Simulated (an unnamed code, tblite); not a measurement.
# The cluster C4B2: spin states and exact exchange

Aim: set other spin states of the cluster C4B2 against its singlet, on many levels of theory.

The runs use the unnamed code, Gaussian basis; as each input shows.

Levels to be run: triplet, at the geometry of the singlet (GFN1-xTB, GFN2-xTB, PBE0-D4/def2-TZVP, PBE-D4/def2-TZVP, r2SCAN-D4/def2-TZVP); the singlet's energies come from earlier runs.

## 1. The geometry

The singlet was relaxed beforehand with r2SCAN-D4/def2-SVP. At that level it is the lowest of the isomers that a small search found.

6 atoms, charge 0, spin multiplicity 1.

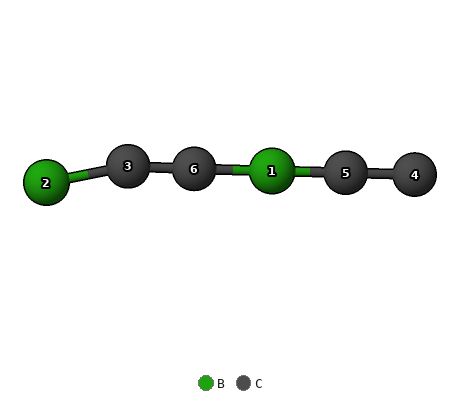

The structure; boron green, carbon dark grey; atoms are numbered from 1 in the order of the file.

## 2. Triplet at the fixed geometry, GFN1-xTB

Tight binding, by tblite at 300 K electronic temperature and without a spin-polarisation term:

```python
tblite.interface.Calculator('GFN1-xTB', numbers, positions, charge=0, uhf=2).singlepoint()
```

Energy -296.1540 eV.

## 3. Triplet at the fixed geometry, GFN2-xTB

Tight binding, by tblite at 300 K electronic temperature and without a spin-polarisation term:

```python
tblite.interface.Calculator('GFN2-xTB', numbers, positions, charge=0, uhf=2).singlepoint()
```

Energy -288.2730 eV.

## 4. Triplet at the fixed geometry, PBE0-D4/def2-TZVP

The input, in.yaml:

```yaml
crystal:
  periodic: [false, false, false]
  atoms:
    - {symbol: B, position_ang: [0.501107, -0.355857, -0.382221]}
    - {symbol: B, position_ang: [-2.449686, 1.723277, 1.829444]}
    - {symbol: C, position_ang: [-1.231134, 0.989366, 1.200374]}
    - {symbol: C, position_ang: [2.226630, -1.685705, -1.934024]}
    - {symbol: C, position_ang: [1.394859, -1.042866, -1.181984]}
    - {symbol: C, position_ang: [-0.441776, 0.371796, 0.468420]}
basis:
  gaussian: {orbitals: def2-TZVP}
magnetization: {spin_polarized: true, initial_magnetization: 2}
hamiltonian: {xc: pbe0, dispersion: d4}
scf: {omitted_lower_state_checks: [starts]}
output: {orbitals: {seedname: orbitals}}
```

The run is started by

```sh
$ dft run in.yaml --threads 4 --pin off --events-out ev --progress --plain --max-ram 3916MiB
```

Standard output:

```text
Functional definition: PBE0
  name "PBE0"
  cite "Adamo & Barone, J. Chem. Phys. 110, 6158 (1999) doi:10.1063/1.478522"
  cite "Perdew, Burke & Ernzerhof, Phys. Rev. Lett. 77, 3865 (1996) doi:10.1103/PhysRevLett.77.3865"
  parent pbe
  parameter a = 0.25
  parameter kappa = 0.804
  parameter beta = 0.06672455060314922
  exchange = (1 - a)*pbe_x(kappa = kappa, mu = beta*pi^2/3) + a*exact_x
  correlation = pbe_c(beta = beta)
these checks for a lower state are left out or cut short: starts
1058 factors; their error is unknown
mean field evaluation 1: about -5470.9625 eV, gradient 4.6e1 eV
mean field evaluation 2: about -5258.0787 eV, gradient 1.4e2 eV
mean field evaluation 4: about -5432.8827 eV, gradient 6.5e1 eV
mean field evaluation 8: about -5484.7190 eV, gradient 7.8e-3 eV
mean field evaluation 16: about -5484.7349 eV, gradient 2.0e-5 eV
mean field -5484.73491422 eV, -201.5602904108 hartree, gradient 5.4e-6 eV, S^2 2.025326; 0 other end points of the search recorded, 0 dependent functions left out
reference -5484.73495026 eV, -201.5602917352 hartree; 18, 16 occupied and 168, 170 virtual orbitals, 1058 factors
Total energy: -5484.86019439 eV, -201.5648943719 hartree
Checks for a lower state left out: starts
```

Run time: 9 s. Hardware: 4 threads of Arm Neoverse V2, shared host; peak memory 0.59 GiB.

Report: HOMO -6.88 eV, LUMO -4.80 eV (over both spins); ⟨S²⟩ 2.025 (pure: 2.00).

## 5. Triplet at the fixed geometry, PBE-D4/def2-TZVP

start.molden holds the orbitals of an earlier run on this state, given as this run's starting guess.

Changes to in.yaml since step 4:

```diff
@@ -10,5 +10,5 @@
 basis:
-  gaussian: {orbitals: def2-TZVP}
+  gaussian: {orbitals: def2-TZVP, initial_orbitals: start.molden}
 magnetization: {spin_polarized: true, initial_magnetization: 2}
-hamiltonian: {xc: pbe0, dispersion: d4}
+hamiltonian: {xc: pbe, dispersion: d4}
 scf: {omitted_lower_state_checks: [starts]}
```

The command is unchanged.

Standard output:

```text
Functional definition: PBE
  name "PBE"
  cite "Perdew, Burke & Ernzerhof, Phys. Rev. Lett. 77, 3865 (1996) doi:10.1103/PhysRevLett.77.3865"
  parent pbe
  parameter kappa = 0.804
  parameter beta = 0.06672455060314922
  exchange = pbe_x(kappa = kappa, mu = beta*pi^2/3)
  correlation = pbe_c(beta = beta)
these checks for a lower state are left out or cut short: starts
1058 factors; their error is unknown
mean field evaluation 1: about -5484.6073 eV, gradient 5.9e0 eV
mean field evaluation 2: about -5484.7334 eV, gradient 2.1e-1 eV
mean field evaluation 4: about -5484.7238 eV, gradient 6.1e-3 eV
mean field evaluation 8: about -5484.7237 eV, gradient 6.1e-5 eV
mean field -5484.72374916 eV, -201.5598801023 hartree, gradient 9.6e-6 eV, S^2 2.019789; 0 other end points of the search recorded, 0 dependent functions left out
reference -5484.72379735 eV, -201.5598818733 hartree; 18, 16 occupied and 168, 170 virtual orbitals, 1058 factors
Total energy: -5484.87172637 eV, -201.5653181646 hartree
Checks for a lower state left out: starts
```

Wall time 4.2 s (4 threads of Arm Neoverse V2, shared host).

From the report: HOMO -5.87 eV, LUMO -5.63 eV (over both spins); ⟨S²⟩ 2.020 (pure: 2.00).

## 6. Triplet at the fixed geometry, r2SCAN-D4/def2-TZVP

Changes to in.yaml since step 5:

```diff
@@ -12,3 +12,3 @@
 magnetization: {spin_polarized: true, initial_magnetization: 2}
-hamiltonian: {xc: pbe, dispersion: d4}
+hamiltonian: {xc: r2scan, dispersion: d4}
 scf: {omitted_lower_state_checks: [starts]}
```

The command is unchanged.

Standard output:

```text
Functional definition: r2SCAN
  name "r2SCAN"
  cite "Furness, Kaplan, Ning, Perdew & Sun, J. Phys. Chem. Lett. 11, 8208 (2020) doi:10.1021/acs.jpclett.0c02405"
  cite "Furness, Kaplan, Ning, Perdew & Sun, J. Phys. Chem. Lett. 11, 9248 (2020) doi:10.1021/acs.jpclett.0c03077"
  parent r2scan
  parameter k0 = 0.174
  parameter k1 = 0.065
  parameter a1 = 4.9479
  exchange = r2scan_x(k0 = k0, k1 = k1, a1 = a1)
  correlation = r2scan_c
these checks for a lower state are left out or cut short: starts
1058 factors; their error is unknown
mean field evaluation 1: about -5488.8619 eV, gradient 3.5e0 eV
mean field evaluation 2: about -5488.9118 eV, gradient 9.2e-2 eV
mean field evaluation 4: about -5488.9068 eV, gradient 2.0e-3 eV
mean field evaluation 8: about -5488.9068 eV, gradient 1.9e-5 eV
mean field -5488.90677717 eV, -201.7136035465 hartree, gradient 9.7e-6 eV, S^2 2.029654; 0 other end points of the search recorded, 0 dependent functions left out
reference -5488.90679514 eV, -201.7136042068 hartree; 18, 16 occupied and 168, 170 virtual orbitals, 1058 factors
Total energy: -5488.94336979 eV, -201.7149483003 hartree
Checks for a lower state left out: starts
```

Run time: 10 s. Hardware: 4 threads of Arm Neoverse V2, shared host.

From the report: HOMO -6.16 eV, LUMO -5.49 eV (over both spins); ⟨S²⟩ 2.030 (pure: 2.00).

## 7. Triplet less singlet, vertical

The singlet's energies are those of its earlier runs, whose logs aren't repeated here.

| level | triplet less singlet, vertical (eV) | time |
| --- | --- | --- |
| GFN1-xTB | +1.410 | – |
| GFN2-xTB | +0.725 | – |
| PBE-D4/def2-TZVP | +0.584 | 5.3 s |
| r2SCAN-D4/def2-TZVP | +0.329 | 12 s |
| PBE0-D4/def2-TZVP | +0.594 | 10 s |

Times add the two runs. Tight binding without a spin term can't rank spin states.

## 8. Results

| quantity | value |
| --- | --- |
| triplet less singlet, vertical, functionals in def2-TZVP | +0.329 (r2SCAN-D4) to +0.594 eV (PBE0-D4) |

All functionals put the triplet above the singlet, over a spread of 0.265 eV. The checks for a lower triplet were left out, so another state of that spin may lie lower. These are electronic energies, without zero-point motion, entropy or surroundings.
